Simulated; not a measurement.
# ZnSe: gap against strain, [001]

Stilleite (ZnSe) in the cubic space group F4̄3m, with a = 5.729 Å. The plane perpendicular to [001] was stretched or squeezed and the cell left free along [001], as in a thin film on a substrate; bands by Quantum ESPRESSO with PBE. The gap is that between the band edges, searched over the whole zone.

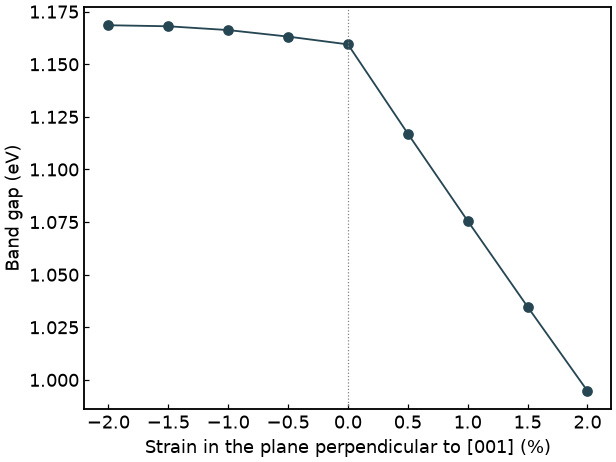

The gap is 1.16 eV without strain. At 0.5 % of compression it widens by 4 meV, at 0.5 % of stretching it narrows by 42 meV. The two slopes differ since strain splits band edges that are degenerate in the cubic crystal. Gaps from PBE tend to fall short of measured ones. The runs have no spin–orbit coupling.

Unless a measurement is named, the values are calculated.

Wall times in the study that this comes from, which may hold more runs than are used here (Quantum ESPRESSO's pw.x, PBE, ZnSe, 2 atoms, cutoff 86 Ry), all on 4 MPI ranks of Arm Neoverse V2, shared host:

| run | k-mesh | dense mesh | runs | wall time |
| --- | --- | --- | --- | --- |
| SCF | 6×6×6 | – | 20 | 5.5 to 14 s each |
| cell relaxation | 6×6×6 | – | 1 | 31 s |
| states at fixed density | 14×14×14 | 14×14×14 | 1 | 20 s |
| bands at fixed density | – | – | 18 | 11 to 23 s each |
| states at fixed density | 12×12×12 | 12×12×12 | 8 | 31 to 35 s each |

Each time is that of one step. Some steps read the files of earlier runs, which need not all be listed here.

[This study's Quantum ESPRESSO runs used version 7.5.]
